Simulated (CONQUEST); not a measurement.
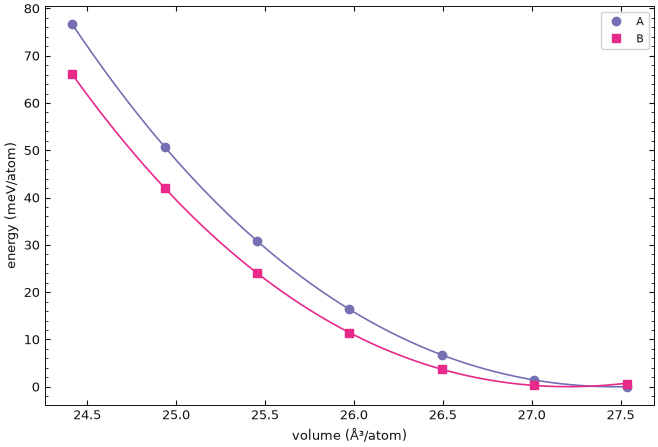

The figure compares two calculations of the energy against volume, each curve from its own zero. The first is for SnSeS, space group P3m1 (No. 156).

The cell holds 6 atoms.

Computed with CONQUEST 1.3: DFT in numerical atomic orbitals with pseudopotentials, no spin polarisation; energies at scaled volumes of the given cell, shape and fractions fixed, counted from the fit's minimum, third-order Birch-Murnaghan fit. Level: PBE.

k mesh 7×4×4; occupations Fermi–Dirac; smearing width 0.05 eV; potentials PseudoDojo NC PBE; program settings basis DZP, grid points 36,60,64.

In the second, the level changes from PBE to BP86. The second calculation uses k mesh 5×3×3.

**Which of A and B is the second calculation, and what did the change do?**

A. The equilibrium volume rises from 27.21 to 27.48 Å³/atom (+1.0 %) and the bulk modulus falls from 60.3 to 57.3 GPa (−5.0 %).

For PBE, limits of the calculation: shape and atomic fractions are frozen while scaling, which makes layered, chain and framework solids too stiff.

For BP86, limits of the calculation: the fit and the printed pressures don't fully agree, or the minimum lies near the end of the range; potential of other functional; shape and atomic fractions are frozen while scaling, which makes layered, chain and framework solids too stiff.

V0 and the bulk modulus come from third-order Birch–Murnaghan fits.

Wall-clock times: BP86 equation of state, 2.5 min; PBE equation of state, 4.4 min. They ran on one thread of AMD EPYC 9R45 (Zen 5). The times give a sense of scale, and aren't a controlled comparison. The hosts were shared with other jobs, which can slow a run.
